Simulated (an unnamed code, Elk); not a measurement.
**Cost against accuracy in the optics of HfS2 (model structure)**

How far do the settings move the optical read-outs of HfS2 (model structure)? The structure is a model built here, which may or may not match a known phase. The cell is first relaxed with the unnamed code.

Main program and level: Elk 11.2.3 (patched build); DFT, PBE, all-electron APW+lo, Dirac cores, scalar-relativistic bands, independent-particle optical response without local fields.

**1. Set-up**

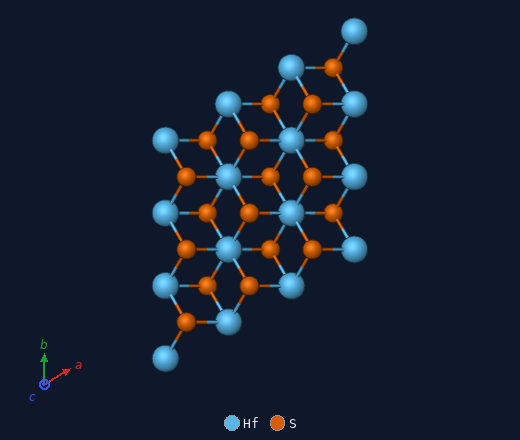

The starting structure, seen from above (hafnium blue, sulfur orange). 3×3×1 cells are drawn. Some periodic images of atoms are drawn too.

The cell holds 3 atoms: 1 Hf and 2 S. Cell: a = 3.549 Å, b = 3.549 Å, c = 29.615 Å, α = 90.0°, β = 90.0°, γ = 60.0°. All Ti replaced by Hf in a single layer of TiS2. Vacuum lies along c. The height across the vacuum is the one that the program set for its solve, not the one typed.

**2. Relaxation**

Spectra hang on bond lengths, so the cell is first brought to its minimum.

This step: DFT, PBE, plane-wave PAW, default files, scalar-relativistic, relaxation (unnamed code).

Contents of input.yaml:

```yaml
crystal:
  lattice:
    - [3.5494547569, 1.8e-09, 0.0]
    - [1.77486281, 3.0738397936, 0.0]
    - [0.0, 0.0, 18.80506101]
  atoms:
    - { symbol: Hf, position: [0.0, 0.0, 0.50008804] }
    - { symbol: S, position: [0.33278501, 0.33278501, 0.57730387] }
    - { symbol: S, position: [0.66604039, 0.66604039, 0.42269613] }
  periodic: [true, true, false]
kpoints:
  mp_grid: { grid: [7, 7, 1] }
scf:
  occupations: { method: fermi_dirac, width: 0.05 }
hamiltonian:
  xc: pbe
output:
  forces: true
  stress: true
relax:
  f_tol: 0.02
  max_steps: 50
  cell: {}
```

Command:

```sh
$ dft run input.yaml --threads 4 --pin off --max-ram 8192MiB --backend cpu --events-out ev --progress --plain --runs-dir out
```

Numbers of over 12 decimals in the logs are rounded to 6 here.

Log:

```text
[...]
F+E_penalty+E_count = -17530.20165549 eV   max|allowed force component| = 7.485e-3 eV/Å   (the final SCF, on the basis selected at the relaxed cell)
  cell:  # Å, volume = 342.4023 Å³
    - [3.653831, -8.080173456672245e-5, 0]
    - [1.826985, 3.164271, 0]
    - [0, 0, 29.614816]
  atoms:
    - { symbol: Hf, position: [-0.000334019, -0.000334019, 0.317513] }
    - { symbol: S, position: [0.332912, 0.332912, 0.366288] }
    - { symbol: S, position: [0.666247, 0.666247, 0.268738] }
[key lines of the parts left out:]
SCF converged after 8 iterations
Free energy (F): -17530.201655 eV
Fermi energy:    -5.763269 eV
P = ½ c Tr σ = 0.0041 N/m
```

It took 15 s on 4 threads of Arm Neoverse V2, shared host; peak memory 0.66 GiB.

With the open boundary the program solves in a cell lengthened to 29.6 Å along the normal; volumes below are of that cell.

The steps of the relaxation:

| step | energy less that of the first step (eV) | largest force component (eV/Å) | volume (Å³) |
| --- | --- | --- | --- |
| 1 | 0.0000 | 0.5073 | 323.11 |
| 2 | -0.0725 | 0.2185 | 341.36 |
| 3 | -0.0741 | 0.1222 | 345.08 |
| 4 | -0.0766 | 0.0078 | 342.40 |
| 5* | -0.0772 | 0.0075 | 342.40 |

Relaxation steps marked * repeat the geometry before them on a plane-wave basis chosen anew for their cell, so energy and pressure can jump there.

Forces are held to the 2 operations that the run works with; a distortion that breaks them can't arise in this run.

| cell as run | before | after | change |
| --- | --- | --- | --- |
| a (Å) | 3.549 | 3.654 | +2.9 % |
| b (Å) | 3.549 | 3.654 | +2.9 % |

The relaxed structure:

```cif
data_structure
_symmetry_space_group_name_H-M 'P 1'
_symmetry_Int_Tables_number 1
_cell_length_a 3.6538
_cell_length_b 3.6538
_cell_length_c 29.6148
_cell_angle_alpha 90.000
_cell_angle_beta 90.000
_cell_angle_gamma 60.000
_cell_volume 342.40
loop_
_atom_site_label
_atom_site_type_symbol
_atom_site_fract_x
_atom_site_fract_y
_atom_site_fract_z
_atom_site_occupancy
Hf1 Hf 0.99967 0.99967 0.31751 1
S2 S 0.33291 0.33291 0.36629 1
S3 S 0.66625 0.66625 0.26874 1
```

The relaxation ends with a largest force component of 0.0075 eV/Å.

**3. Ground state**

The self-consistent density comes first; it also tells whether there is a gap, which decides the occupations and the need for a Drude term.

This step: DFT, PBE, all-electron APW+lo, Dirac cores, scalar-relativistic bands, ground state (Elk 11.2.3 (patched build)).

The cell differs from the one that the last finished run ended in (c 29.615 → 18.805 Å).

Contents of elk.in:

```
tasks
  0
  120

xctype
  20

nempty
  30

lorbcnd
  .true.

rgkmax
  7.0

swidth
  0.0018375

maxscl
  100

epsengy
  1e-05

sppath
  './'

avec
  6.904740849594 -0.000152105698 0.000000000000
  3.452502152196 5.979604929448 0.000000000000
  0.000000000000 0.000000000000 35.536415065778

atoms
  2
  'Hf.in'
  1
  0.999665981400 0.999665981400 0.500000000000   0.000 0.000 0.000
  'S.in'
  2
  0.332999314733 0.332999314733 0.576812532700   0.000 0.000 0.000
  0.666332648067 0.666332648067 0.423187467300   0.000 0.000 0.000

ngridk
  18 18 1
```

Command:

```sh
$ OMP_NUM_THREADS=4 elk
```

Log:

```text
┌─────────────────────────┐
│ Elk code version 11.2.3 │
└─────────────────────────┘

All units are atomic (Hartree, Bohr, etc.)

┌─────────────────────────────────────────────────┐
│ Ground-state run starting from atomic densities │
└─────────────────────────────────────────────────┘

Lattice vectors :
   6.904740850     -0.1521056980E-03   0.000000000
   3.452502152       5.979604929       0.000000000
   0.000000000       0.000000000       35.53641507

Reciprocal lattice vectors :
  0.9099697625     -0.5253980155       0.000000000
[...]
muffin-tins (core leakage)
  species : 1 (Hf)
[...]
species : 2 (S)
   atom 1                    :    14.29173448     (  0.1342162556E-03)
   atom 2                    :    14.29173448     (  0.1342162556E-03)
 total in muffin-tins        :    98.64230658
 total calculated charge     :    103.9972024
 total charge                :    104.0000000
 error                       :   0.2797574263E-02

┌──────────────────────────────┐
│ Self-consistent loop stopped │
└──────────────────────────────┘

Warning : core states of species 2 leak from the muffin-tin :   0.1342162556E-03

Wrote STATE.OUT
[key lines of the parts left out:]
total energy                :     -15896.396376875
```

Numbers from this step:

| Item | Value |
| --- | --- |
| total energy | -15896 Ha |
| Fermi energy | -2.399 eV |
| DOS at the Fermi level | 2.61e-6 states/eV/cell |
| gap on the k-mesh | 1.315 eV |
| direct gap on the mesh | 2.082 eV |

There is a gap, 1.32 eV on this mesh (points off the mesh can give less), so no carriers' term is needed.

**4. Independent particles**

The spectrum is a sum over vertical transitions between filled and empty bands at the fixed density, so many empty bands are needed.

This step: DFT, PBE, all-electron APW+lo, Dirac cores, scalar-relativistic bands, independent-particle optical response without local fields (Elk 11.2.3 (patched build)).

Changes to elk.in since step 3:

```diff
@@ -1,4 +1,7 @@
 tasks
-  0
-  120
+  121
+
+optcomp
+  1 1
+  3 3
 
@@ -17,9 +20,7 @@
 swidth
-  0.0018375
+  0.0036749
 
-maxscl
-  100
-
-epsengy
-  1e-05
+wplot
+  400 100 0
+  0.0 0.55124
```

Command:

```sh
$ OMP_NUM_THREADS=4 elk
```

Log:

```text
┌─────────────────────────────────┐
│ Elk code version 11.2.3 started │
└─────────────────────────────────┘

Info(readinput): the functional depends on the density's gradient
 muffin-tin radial points multiplied by    2.00000
 (not where nrmtscf is given)

┌────────────────────┐
│ Current task : 121 │
└────────────────────┘
Info(checkmt): changed muffin-tin radius of species 1 (Hf) from   2.8000 to   2.6776
Info(checkmt): changed muffin-tin radius of species 2 (S) from   2.2000 to   2.1038

Info(findsymcrys): atomic basis shift (lattice) :
  0.3340186000E-03  0.3340186000E-03  0.5000000000
See GEOMETRY.OUT for new atomic positions

Info(dielectric):
 dielectric tensor written to EPSILON_ij.OUT
 optical conductivity written to SIGMA_ij.OUT
 for components
  i = 1, j = 1
  i = 3, j = 3

┌──────────────────┐
│ Elk code stopped │
└──────────────────┘
```

This step gave:

- static polarisability along x: 4.494 Å
- strongest absorbance peak: 6.126 eV
- peak absorbance: 16.47 %

The absorbance of the free sheet, E ∥ x has structure finer than the step of the table below, so its rows give means over 0.5 eV, whole bins alone (the curve runs from 0 to 15.0 eV). Peaks (eV: height): 2.77: 15.5, 3.41: 7.16, 5.36: 14.7, 6.11: 16.4, 9.79: 11.4, 13.20: 8.26.

Values under the direct gap are tails of Lorentzian lines. Table of absorbance of the free sheet, E ∥ x by photon energy; means over each step:

| photon energy (eV) | absorbance of the free sheet, E ∥ x (%) |
| --- | --- |
| 0.5 | 0.0155 |
| 1.0 | 0.0749 |
| 1.5 | 0.291 |
| 2.0 | 2.50 |
| 2.5 | 12.9 |
| 3.0 | 8.62 |
| 3.5 | 5.09 |
| 4.0 | 3.78 |
| 4.5 | 5.46 |
| 5.0 | 7.32 |
| 5.5 | 14.1 |
| 6.0 | 14.4 |
| 6.5 | 14.5 |
| 7.0 | 13.7 |
| 7.5 | 10.8 |
| 8.0 | 9.94 |
| 8.5 | 9.56 |
| 9.0 | 10.1 |
| 9.5 | 9.40 |
| 10.0 | 10.2 |
| 10.5 | 7.78 |
| 11.0 | 6.42 |
| 11.5 | 6.14 |
| 12.0 | 6.78 |
| 12.5 | 6.99 |
| 13.0 | 7.25 |
| 13.5 | 7.17 |
| 14.0 | 6.48 |
| 14.5 | 5.54 |

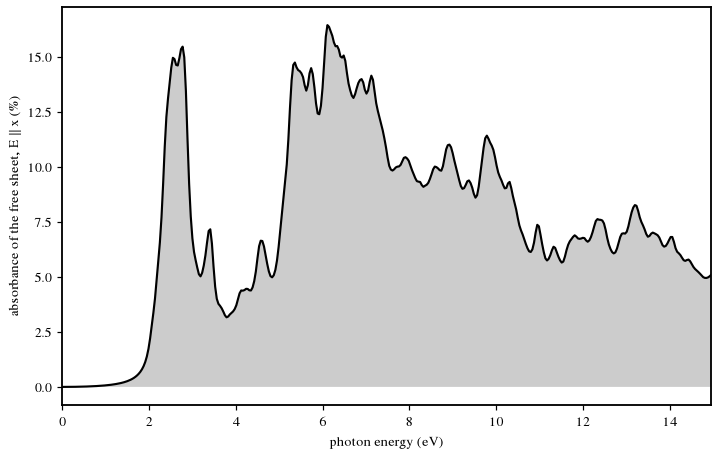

Absorbance of the free sheet, E ∥ x, plotted against photon energy.

**5. RPA with local fields**

Local fields let the induced charge screen the field inside the cell, which as a rule lowers ε, most along directions where the density is uneven.

This step: DFT, PBE, all-electron APW+lo, Dirac cores, scalar-relativistic bands, RPA, optical limit (Elk 11.2.3 (patched build)).

Changes to elk.in since step 4:

```diff
@@ -1,3 +1,9 @@
 tasks
-  121
+  320
+
+fxctype
+  1
+
+gmaxrf
+  2.2
```

Command:

```sh
$ OMP_NUM_THREADS=4 elk
```

Log:

```text

```

The run was cut off at its time limit.

**6. Loss at finite momentum**

At finite momentum transfer the loss function −Im 1/ε shows plasmons and single-particle transitions.

This step: DFT, PBE, all-electron APW+lo, Dirac cores, scalar-relativistic bands, RPA, finite momentum transfer (Elk 11.2.3 (patched build)).

Changes to elk.in since step 5:

```diff
@@ -9,5 +9,4 @@
 
-optcomp
-  1 1
-  3 3
+vecql
+  0.222222222222 0.000000000000 0.000000000000
 
@@ -30,3 +29,3 @@
   400 100 0
-  0.0 0.55124
+  0.0 1.10248
```

Command:

```sh
$ OMP_NUM_THREADS=4 elk
```

Log:

```text

```

The run was cut off at its time limit.

**7. Results**

- static polarisability along x: 4.49 Å
- strongest absorbance peak: 6.13 eV
- peak absorbance: 16.5 %

In words: In the base run the highest peak of the absorbance is 16.5 % of normally incident light, at 6.13 eV (E ∥ x, up to 15 eV). Excitons and phonon-assisted transitions are missing, and so are local fields; PBE gaps are as a rule too small, which pulls the onset down and the polarisability up. Spin-orbit coupling is left out although heavy atoms are present. The sum runs over mesh points, so small or evenly spaced maxima can still be ripples of the mesh. In the base run the cell is 18.8 Å high, and the in-plane polarisability is (ε − 1) times that height over 4π; a run in another cell uses its own height. Besides steps told in other documents, this task had 3 steps that ran out of time; those not told in a step above aren't shown.

[Machine, clock and banner lines and Python warnings are left out of the logs.]

[Logs are printed without paths, hosts, clocks, repeated set-up lines and the standing remarks that a program may print on its own settings, such as how far it seeks lower states.]

[Hosts, paths, dates, database ids (printed as entryN), source tags and the programs' standing remarks are cut or masked in the printed files.]
